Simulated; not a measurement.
# B_i (6-fold void) (+1) in a 54-atom cell of BP (F-43m)

How does the lattice of BP (F-43m) respond to B_i (6-fold void) at charge +1, and which states lie at the filling edge? The model is a cell of 54 host atoms with 1 B put in.

Calculated with an electronic-structure code; plane-wave PAW DFT, r2SCAN; relaxation and single points of a defect supercell at fixed charge in a uniform background.

## (1) The starting structure

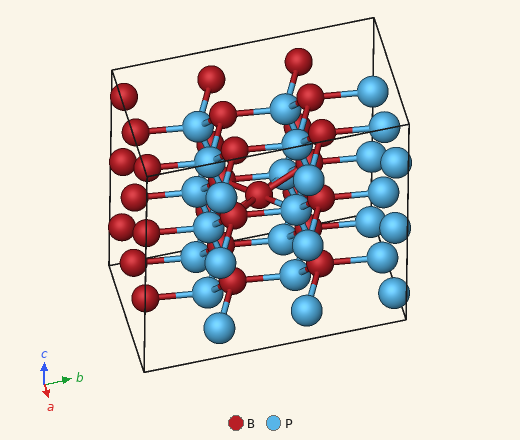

The starting structure, seen slightly off an axis (boron red, phosphorus blue). Bonds to atoms that aren't drawn are left out.

The cell holds 55 atoms: 28 B and 27 P. Cell: a = 9.623 Å, b = 9.623 Å, c = 9.623 Å, α = 60.0°, β = 60.0°, γ = 60.0°. It derives from BP (space group F-43m). Nearest the centre at fractional (0.792, 0.125, 0.292): B55 at 0.00 Å, P38 at 1.88 Å, B3 at 1.88 Å, B45 at 1.88 Å, P50 at 1.88 Å, P20 at 1.88 Å, B39 at 1.88 Å, P52 at 2.95 Å. The cell carries charge +1.

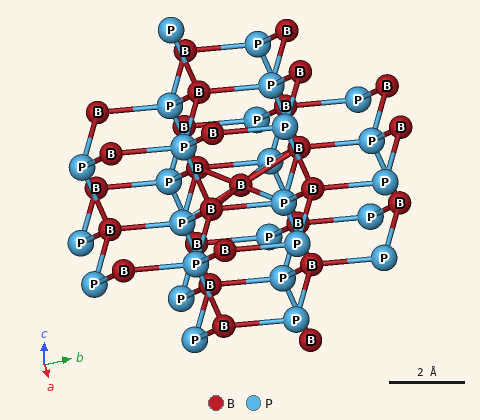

The atoms within 5 Å of the centre.

As a file:

```xyz
55
Lattice="0.0000 6.8048 6.8048 6.8048 0.0000 6.8048 6.8048 6.8048 0.0000" Properties=species:S:1:pos:R:3 pbc="T T T"
B     0.0000    0.0000    0.0000
P     3.4024    3.4024    3.4024
B     2.2683    2.2683    0.0000
P     5.6707    5.6707    3.4024
B     4.5365    4.5365    0.0000
P     7.9389    7.9389    3.4024
B     2.2683    0.0000    2.2683
P     5.6707    3.4024    5.6707
B     4.5365    2.2683    2.2683
P     7.9389    5.6707    5.6707
B     6.8048    4.5365    2.2683
P    10.2072    7.9389    5.6707
B     4.5365    0.0000    4.5365
P     7.9389    3.4024    7.9389
B     6.8048    2.2683    4.5365
P    10.2072    5.6707    7.9389
B     9.0731    4.5365    4.5365
P    12.4755    7.9389    7.9389
B     0.0000    2.2683    2.2683
P     3.4024    5.6707    5.6707
B     2.2683    4.5365    2.2683
P     5.6707    7.9389    5.6707
B     4.5365    6.8048    2.2683
P     7.9389   10.2072    5.6707
B     2.2683    2.2683    4.5365
P     5.6707    5.6707    7.9389
B     4.5365    4.5365    4.5365
P     7.9389    7.9389    7.9389
B     6.8048    6.8048    4.5365
P    10.2072   10.2072    7.9389
B     4.5365    2.2683    6.8048
P     7.9389    5.6707   10.2072
B     6.8048    4.5365    6.8048
P    10.2072    7.9389   10.2072
B     9.0731    6.8048    6.8048
P    12.4755   10.2072   10.2072
B     0.0000    4.5365    4.5365
P     3.4024    7.9389    7.9389
B     2.2683    6.8048    4.5365
P     5.6707   10.2072    7.9389
B     4.5365    9.0731    4.5365
P     7.9389   12.4755    7.9389
B     2.2683    4.5365    6.8048
P     5.6707    7.9389   10.2072
B     4.5365    6.8048    6.8048
P     7.9389   10.2072   10.2072
B     6.8048    9.0731    6.8048
P    10.2072   12.4755   10.2072
B     4.5365    4.5365    9.0731
P     7.9389    7.9389   12.4755
B     6.8048    6.8048    9.0731
P    10.2072   10.2072   12.4755
B     9.0731    9.0731    9.0731
P    12.4755   12.4755   12.4755
B     2.8353    7.3719    6.2377
```

The host's dielectric constants go in as inputs: 9.31 for the electrons alone, 9.42 with the ions, computed on the host (DFPT, PBEsol, on the r2SCAN cell), and a cell off the functional's own equilibrium shifts the ionic part.

The cell's shortest repeat is 9.6 Å.

## (2) Relaxation, r2SCAN

Each atom starts 0.05 Å or so off its site in a random direction: a symmetric start keeps its symmetry, and would miss off-centre moves and Jahn–Teller distortions. Forces are taken on a 2×2×2 shifted mesh. The cell holds 1 electron fewer than the neutral one, with a uniform background that keeps it neutral on the whole.

qp1.relax/input.yaml

```yaml
crystal:
  lattice:
    - [0.0, 2.26826757, 2.26826757]
    - [2.26826757, 0.0, 2.26826757]
    - [2.26826757, 2.26826757, 0.0]
  atoms:
    - { symbol: B, position: [0.0, 0.0, 0.0] }
    - { symbol: P, position: [0.75, 0.75, 0.75] }
  supercell: [3, 3, 3]
  defects:
    - { interstitial: { symbol: B, position: [0.791667, 0.125, 0.291667] } }
total_charge: 1
basis:
  ecutwfc: 500
  xc_grid: 2
hamiltonian:
  xc: r2scan
kpoints:
  mp_grid: { grid: [2, 2, 2], shift: [0.5, 0.5, 0.5] }
scf:
  occupations: { method: fixed }
  max_iter: 100
output:
  forces: true
  charged_corrections: { epsilon: 9.31, static_epsilon: 9.42 }
relax:
  f_tol: 0.02
  max_steps: 80
  random_displacement: { amplitude: 0.05, seed: 1397 }
checkpoint:
  write: "../qp1.relax.run"
  compress: false
  write_wavefunctions: true
  write_every: 100000
```

The run is started by

```bash
$ dft run input.yaml --threads 4 --pin off --max-ram 7536MiB --backend cpu --events-out ev --progress --plain --runs-dir out
```

Numbers of over 12 decimals in the logs are rounded to 6 here.

Output:

```text
[... repeated set-up lines and file paths are left out, and long positions are rounded to six places ...]
Engine: dft, aarch64-unknown-linux-gnu
Pseudopotentials: kind: paw
Pseudopotential: B, paw, valence charge 3, recommended cutoff 500 eV (meta_gga), B.paw
Pseudopotential: P, paw, valence charge 5, recommended cutoff 500 eV (meta_gga), P.paw
Functional definition: r2SCAN
  parameter k0 = 0.174
  parameter k1 = 0.065
  parameter a1 = 4.9479
  exchange = r2scan_x(k0 = k0, k1 = k1, a1 = a1)
  correlation = r2scan_c
Crystal: 55 atoms, lattice volume = 630.197 Å³
Basis set: ecut = 500 eV, 16049 PW (Γ), exchange–correlation on 144×144×144 points (8 copies of the dense FFT grid, shifted against one another)
Bands: 164, of which v1, the nominal top of the filled ones, is band 109 counted from 1 (108 counted from 0)
Symmetry: 1 space group operations
k-points: 4 of 8 (time reversal used)
Non-local potential: B, projectors of the file, l = 0: 2, l = 1: 2, l = 2: 1
Non-local potential: P, projectors of the file, l = 0: 2, l = 1: 2, l = 2: 2
PAW form: soft (Blöchl's): semilocal exchange-correlation on the pseudo side does not see the compensation charge
PAW frozen core: B, regenerated for the run's functional (the file was generated under x = pbe(κ = 0.804, μ = 0.219515), c = pbe(β = 0.066725))
PAW frozen core: P, regenerated for the run's functional (the file was generated under x = pbe(κ = 0.804, μ = 0.219515), c = pbe(β = 0.066725))
PAW one-centre angular grid: B, 302 points (default); XC on 160 Gauss nodes
PAW one-centre angular grid: P, 302 points (default); XC on 160 Gauss nodes
Initial density: superposition of atomic densities (neutral atoms scaled as one to the charged cell's electrons: chi_scale 0, normalization atom), corrected by the library's trained network
Initial wavefunctions: pseudopotential atomic-orbital guess
Functional: x = r2scan, c = r2scan; τ floored in thin density (d = 2e-4 eV/Å³)
SCF iter   1: F=—  HF=-24908.142062 eV  |F-HF|=—  |Δ(HF+E_count)|=         —  Δρ=7.87e-3  dr2=5.07e-1  dr2_τ=3.71e0  ethr=1.77e-3  ⟨swp⟩=6.0  Hψ=2327  notcnv=0  defer=212
preconditioner: auto → Resta (q_TF=auto, 2.286 Å⁻¹)  ε∞=4.6  [insulator: Δε(μ)=0.459 eV  Ē_g=11.479 eV  n_scr=136 (ndim 8)  ℏωp=21.8 eV  f_vac=0.000  ε∞_Penn≈4.6]
SCF iter   2: F=—  HF=-24909.031968 eV  |F-HF|=—  |Δ(HF+E_count)|=   8.90e-1  Δρ=4.81e-3  dr2=1.22e-1  dr2_τ=1.52e-3  ethr=2.32e-4  ⟨swp⟩=3.0  Hψ=1141  notcnv=0  defer=212
SCF iter   3: F=—  HF=-24909.017761 eV  |F-HF|=—  |Δ(HF+E_count)|=   1.42e-2  Δρ=6.70e-4  dr2=2.99e-3  dr2_τ=5.37e-4  ethr=5.58e-5  ⟨swp⟩=3.0  Hψ=911  notcnv=0  defer=212
SCF iter   4: F=—  HF=-24909.017655 eV  |F-HF|=—  |Δ(HF+E_count)|=   1.06e-4  Δρ=1.86e-4  dr2=1.91e-4  dr2_τ=2.07e-5  ethr=1.37e-6  ⟨swp⟩=3.0  Hψ=1267  notcnv=0  defer=212
SCF iter   5: F=—  HF=-24909.017720 eV  |F-HF|=—  |Δ(HF+E_count)|=   6.43e-5  Δρ=4.65e-5  dr2=2.51e-5  dr2_τ=1.05e-6  ethr=8.77e-8  ⟨swp⟩=2.0  Hψ=892  notcnv=0  defer=212
SCF iter   6: F=-24909.017721 eV  HF=-24909.017723 eV  |F-HF|=1.50e-6  |Δ(HF+E_count)|=   3.05e-6  Δρ=1.55e-5  dr2=2.85e-6  dr2_τ=1.75e-7  ethr=4.59e-9  ⟨swp⟩=6.0  Hψ=1894  notcnv=0
SCF 1 converged in 6 iterations: F = -24909.017721 eV  dr2 = 2.85e-6
  greatest PAW one-centre occupation: 0.776 electrons in one spin orbital (limit 2), on the P atom at site 41 (counted from 0), in its partial waves of l = 0
relax step   1: F+E_penalty+E_count = -24909.01772120 eV  Δ(F+E_penalty+E_count) = +0.000e0 eV  max|allowed force component| = 2.567e0 eV/Å  Δτ_max = 0.0000 Å  (6 SCF iters, dr2 threshold 1.00e-5 eV, accepted)
[... the SCF cycles and remarks between the steps are left out from here to the last step ...]
relax step   2: F+E_penalty+E_count = -24910.58062024 eV  Δ(F+E_penalty+E_count) = -1.563e0 eV  max|allowed force component| = 1.252e0 eV/Å  Δτ_max = 0.0933 Å  (5 SCF iters, dr2 threshold 1.00e-4 eV, accepted)
relax step   3: F+E_penalty+E_count = -24910.93659384 eV  Δ(F+E_penalty+E_count) = -3.560e-1 eV  max|allowed force component| = 5.656e-1 eV/Å  Δτ_max = 0.2000 Å  (5 SCF iters, dr2 threshold 9.80e-5 eV, accepted)
relax step   4: F+E_penalty+E_count = -24911.00367505 eV  Δ(F+E_penalty+E_count) = -6.708e-2 eV  max|allowed force component| = 1.339e-1 eV/Å  Δτ_max = 0.1018 Å  (5 SCF iters, dr2 threshold 6.52e-5 eV, accepted)
relax step   5: F+E_penalty+E_count = -24911.00882505 eV  Δ(F+E_penalty+E_count) = -5.150e-3 eV  max|allowed force component| = 1.206e-2 eV/Å  Δτ_max = 0.0215 Å  (5 SCF iters, dr2 threshold 1.12e-6 eV, accepted)
iter 1 solved again at ethr=3.00e-11 eV; its pass at ethr=3.10e-3 eV (dr2=6.53e-8 eV) is discarded
SCF iter   1: F=—  HF=-24911.008825 eV  |F-HF|=—  |Δ(HF+E_count)|=         —  Δρ=2.96e-6  dr2=6.52e-8  dr2_τ=4.48e-9  ethr=3.00e-11  ⟨swp⟩=1.0  Hψ=1544  notcnv=0  defer=211
SCF iter   2: F=-24911.008825 eV  HF=-24911.008825 eV  |F-HF|=7.48e-9  |Δ(HF+E_count)|=   8.49e-9  Δρ=1.70e-6  dr2=1.47e-8  dr2_τ=3.38e-10  ethr=2.99e-11  ⟨swp⟩=4.0  Hψ=1561  notcnv=0
SCF 6 converged in 2 iterations: F = -24911.008825 eV  dr2 = 1.47e-8
relax step   6: F+E_penalty+E_count = -24911.00882507 eV  Δ(F+E_penalty+E_count) = -2.326e-8 eV  max|allowed force component| = 1.209e-2 eV/Å  Δτ_max = 0.0000 Å  (2 SCF iters, accepted)
NSCF: frozen V_eff on 4 k-points
the band table was solved once a step of the walk had ended and its energy, with any forces and stress, was formed, with the checks that follow a solve (3855 applications of the Hamiltonian). They found nothing against the state; [...]
iter 1 solved again at ethr=6.73e-12 eV; its pass at ethr=3.10e-3 eV (dr2=1.47e-8 eV) is discarded
SCF iter   1: F=—  HF=-24911.008825 eV  |F-HF|=—  |Δ(HF+E_count)|=         —  Δρ=1.70e-6  dr2=1.47e-8  dr2_τ=3.39e-10  ethr=6.73e-12  ⟨swp⟩=1.0  Hψ=1828  notcnv=0
SCF iter   2: F=-24911.008825 eV  HF=-24911.008825 eV  |F-HF|=3.70e-9  |Δ(HF+E_count)|=   5.84e-9  Δρ=1.06e-6  dr2=5.44e-9  dr2_τ=1.03e-10  ethr=6.73e-12  ⟨swp⟩=3.0  Hψ=1122  notcnv=0
SCF 7 converged in 2 iterations: F = -24911.008825 eV  dr2 = 5.44e-9
NSCF: frozen V_eff on 4 k-points
the band table was solved once a step of the walk had ended and its energy, with any forces and stress, was formed, with the checks that follow a solve (2392 applications of the Hamiltonian). They found nothing against the state; [...]
SCF converged after 2 iterations
Free energy (F): -24911.008825 eV
Harris-Foulkes:  -24911.008825 eV  (|F-HF|=3.70e-9)
Internal energy: -24911.008825 eV  (E = F + TS)
E sigma→0 (E₀):  -24911.008825 eV
Fermi energy:    9.909429 eV
--- Per-component energies (eV) ---
  E_band       = 540.865234
  E_kinetic    = 3321.410398
  E_local      = -1827.508497  (includes V_loc(G=0)·N_el)
  E_nonlocal   = 1199.282353
  E_hartree    = 475.508889
  E_xc         = -2482.411150
  E_vxc        = -2949.313421  (∫ρ·V_xc dr)
  E_paw        = -17786.674790  (= ΣΔE_a)
  E_vpaw       = -288.891420  (= ΣTr[D̂ρ^β])
  E_aug_tail   = -0.000028  (compensation charges beyond the density's cutoff)
  E_vtau       = 134.868026  (kinetic-family band-sum trace: ∫τ·v_τ [+ j·A + Jᵃ·Aᵃ] dr)
  E_ewald      = -7807.646883
  E_core_change = -2.969116  (= ΣΔE_core)
  E_smearing   = -0.000000  (= −TS)
  E_closure    = 0.000000  (closes the sum)
  E_deformation_potential = 16.473485  (in the stress; not in F)
  Σ components = -24911.008825   (vs F -24911.008825, Δ=0.00e0)
--- Forces (eV/Å), atoms counted from 1 ---
  atom   1  B     -0.00218734    -0.00183467     0.00932201
  atom   2  P      0.00988862    -0.00474973     0.00312930
  atom   3  B     -0.00029427     0.00802403    -0.01205824
  [... 16 atoms left out ...]
  atom  20  P      0.01195531     0.00788513     0.00191592
  [... 1 atom left out ...]
  atom  22  P      0.00799707    -0.00147198    -0.00668856
  [... 15 atoms left out ...]
  atom  38  P     -0.00162793    -0.00283830     0.00935743
  atom  39  B      0.00404391     0.00500237     0.00610024
  [... 1 atom left out ...]
  atom  41  B     -0.00111233     0.00231748     0.00068400
  [... 3 atoms left out ...]
  atom  45  B      0.00102468    -0.00309709    -0.00730715
  [... 4 atoms left out ...]
  atom  50  P     -0.00190187     0.00165576    -0.00352809
  [... 1 atom left out ...]
  atom  52  P     -0.00049437     0.01029805    -0.00306091
  [... 2 atoms left out ...]
  atom  55  B     -0.00796969    -0.00970962     0.01118087
  max |Σ_I F_I| component: 2.05e-3 eV/Å
--- Charged-cell corrections in eV (Makov–Payne, q = +1.000 e, ε = 9.420) ---
  F (periodic)     = -24911.008825  (uncorrected; the corrections below are reported, never added to it)
  E_corr1          = +0.257485  (monopole, q²α_M/2εL)
  F Makov-Payne    = -24910.751340  (F + E_corr1; no measured alignment; for a localised charge, not one spread in a band: unchecked)
  no potential alignment in this run, which stands beside a crystal: run the host's input off dft write-host-input, and read the two finished runs by dft place-levels (neither reads a slab, a wire or a sheet, whose cell leaves a vacuum)
--- Band table (eV) ---
  k-point 0: bands = ["-7.1832", "-6.1636", "-5.5574", "-5.2803", [... 156 left out ...] "15.6388", "15.7720", "16.3728", "16.5347"]
  k-point 1: bands = ["-7.0386", "-6.2219", "-5.9123", "-5.5349", [... 156 left out ...] "15.7569", "15.8216", "15.8921", "15.9376"]
  [... further k-points left out ...]
--- Relaxed structure (6 steps of the walk, 6 accepted, 0 SCFs on fresh bases) ---
  F+E_penalty+E_count = -24911.00882507 eV   max|allowed force component| = 1.209e-2 eV/Å
  atoms:
    - { symbol: B, position: [0.003697, -0.000136, -0.007369] }
    - { symbol: P, position: [0.250726, 0.248515, 0.250164] }
    - { symbol: B, position: [-0.006308, -0.002748, 0.343745] }
    [... 16 atoms left out ...]
    - { symbol: P, position: [0.584408, 0.254732, 0.237576] }
    [... 1 atom left out ...]
    - { symbol: P, position: [0.581115, 0.247198, 0.590412] }
    [... 15 atoms left out ...]
    - { symbol: P, position: [0.923133, 0.255019, 0.237563] }
    - { symbol: B, position: [0.665283, -0.002767, 0.343695] }
    [... 1 atom left out ...]
    - { symbol: B, position: [0.665149, -0.002882, 0.672592] }
    [... 3 atoms left out ...]
    - { symbol: B, position: [0.665293, 0.325492, 0.343856] }
    [... 4 atoms left out ...]
    - { symbol: P, position: [0.922837, 0.916391, 0.237656] }
    [... 1 atom left out ...]
    - { symbol: P, position: [0.915256, 0.913070, 0.590344] }
    [... 2 atoms left out ...]
    - { symbol: B, position: [0.790009, 0.122060, 0.298093] }
```

The job ended after 2.6 min (4 threads of Arm Neoverse V1, shared host; peak memory 3 GiB; 10 min of CPU time).

Relaxation path:

```
step  energy less that of the first step (eV)  largest force component (eV/Å)
   1                                   0.0000                          2.5669
   2                                  -1.5629                          1.2525
   3                                  -1.9189                          0.5656
   4                                  -1.9860                          0.1339
   5                                  -1.9911                          0.0121
   6                                  -1.9911                          0.0121
```

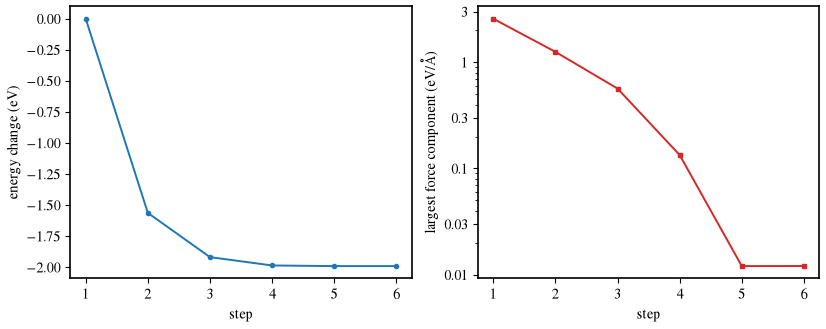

Energy and largest force along the relaxation.

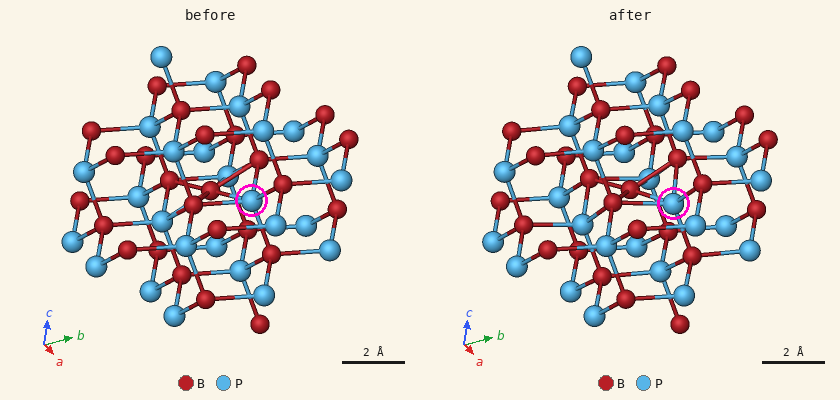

Before and after: the atoms that start within 5 Å of the centre. P38, which moves most, is ringed if it is among them.

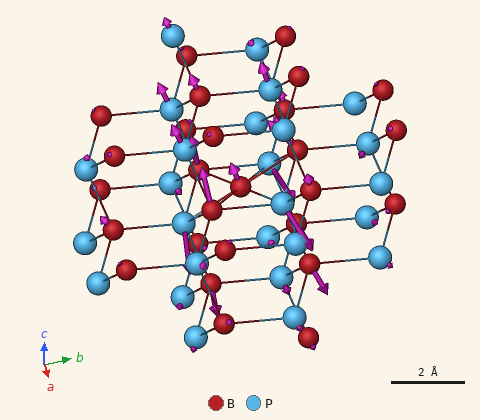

Displacements in the relaxation from the typed sites near the centre, exaggerated, the mean shift taken out; the longest in the cell stands for 0.11 Å.

The atoms that moved most (Å, from the sites as typed, ahead of the random displacement, the mean shift of all atoms taken out):

| atom | dx | dy | dz | length |
| --- | --- | --- | --- | --- |
| P38 | -0.047 | -0.046 | 0.084 | 0.107 |
| P20 | -0.048 | -0.083 | 0.045 | 0.106 |
| P50 | -0.082 | -0.048 | 0.046 | 0.105 |
| B45 | 0.022 | 0.056 | -0.057 | 0.083 |
| B3 | 0.056 | 0.022 | -0.056 | 0.082 |
| B39 | 0.056 | 0.055 | -0.022 | 0.082 |
| B7 | -0.030 | -0.031 | 0.048 | 0.064 |
| B43 | -0.031 | -0.047 | 0.031 | 0.064 |

The largest force component ends at 0.0121 eV/Å, within the tolerance of 0.02 eV/Å. The energy fell by 1.99 eV, counted from the randomly displaced start.

Neighbours of B55 at the end:

```csv
atom,distance (Å)
B45,1.858
B3,1.859
B39,1.861
P38,1.940
P20,1.941
P50,1.941
B41,2.943
P22,2.952
P52,2.952
P34,2.954
```

(Part 1 of 2 ends here.)

[Logs are printed without paths, hosts, clocks, repeated set-up lines and the standing remarks that a program may print on its own settings, such as how far it seeks lower states.]

[Hosts, paths, dates, database ids (printed as entryN), source tags and the programs' standing remarks are cut or masked in the printed files.]

[A defect's name tells the site on which it was built; relaxed atoms can leave that site.]

[For some hosts the program warned that the k-mesh of the response run may be too coarse for force constants and the static dielectric constant; such warnings are not shown here.]
